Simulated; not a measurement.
# Which axis? Three views of LaGaO₃

LaGaO₃ in the tetragonal space group P4/mbm; a = 5.440 Å and c = 3.933 Å. This is the relaxed structure, by PBEsol.

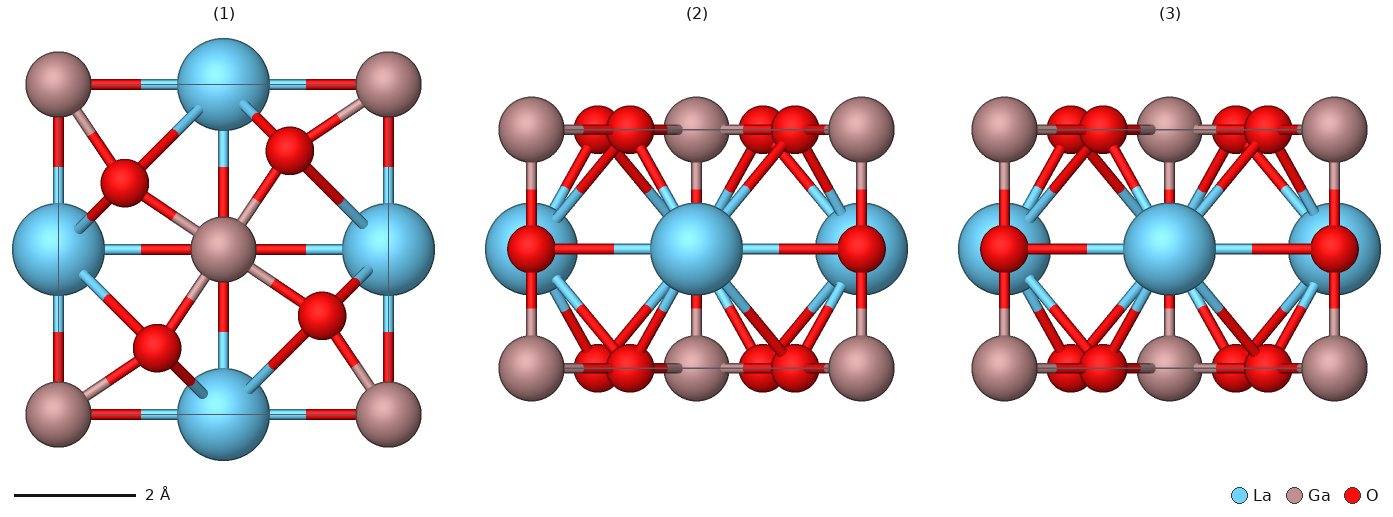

## Read from the plot

1. Which panel looks down c?

## Answers

1. Panel (1). Down c the outline of a tetragonal cell is a square, 5.44 Å on a side. The other two show rectangles of 5.44 by 3.93 Å.

Atoms that lie behind one another merge in such a view: the 27 balls drawn show at 17 places down a, 17 places down b and 13 places down c.

The structure is taken as given: this run doesn't tell whether it is the form that the compound takes at room conditions.

Run time: 25 s on 4 threads of Arm Neoverse V1, shared host (cell relaxation, PBEsol, LaGaO3, 10 atoms, k-mesh 6×4×4, cutoff 420 eV).
